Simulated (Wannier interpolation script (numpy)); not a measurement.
# Berry curvature of InBi

InBi in the cubic space group F4̄3m, a = 6.767 Å. PBE with spin–orbit coupling in the unnamed code; Wannier functions on 4 × 4 × 4 k-points give the curvature at any point between. The map shows the x component of the Berry curvature of the filled states on the plane through Γ at right angles to [1 0 1], over one repeat of the reciprocal lattice. x, y and z run along the cube edges.

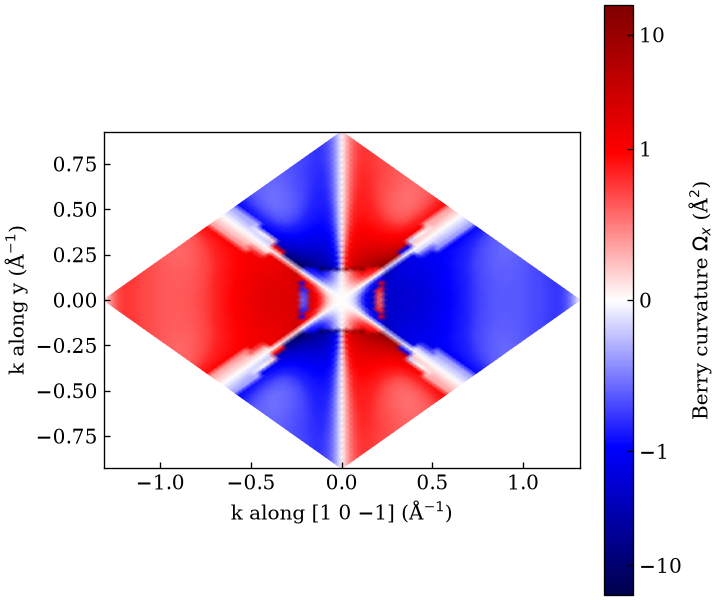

The curvature is uneven: 17 % of the points hold half of its total size. Sampled on 61 × 61 points, the values run from −18.2 to 18.2 Å², and the colour scale is logarithmic away from zero. The points lie 0.027 Å⁻¹ apart; finer structure doesn't show, so thin lines can break up into dashes, and the extremes depend on the spacing. Without magnetism the curvature is odd in k and cancels over the whole zone. It shows only where the crystal lacks a centre of inversion. The structure is taken as given: this run doesn't tell whether it is the form that the compound takes at room conditions.

Values given without a source come from calculations.

Measured cost: 7.6 s on 4 threads of Intel Xeon Platinum 8375C at 2.90GHz (Ice Lake), shared host (Wannier interpolation script, sums over meshes up to 80×80×80, PBE, spin-orbit, InBi, 2 atoms, k-mesh 4×4×4, cutoff 420 eV). The earlier runs whose files it reads are not counted.
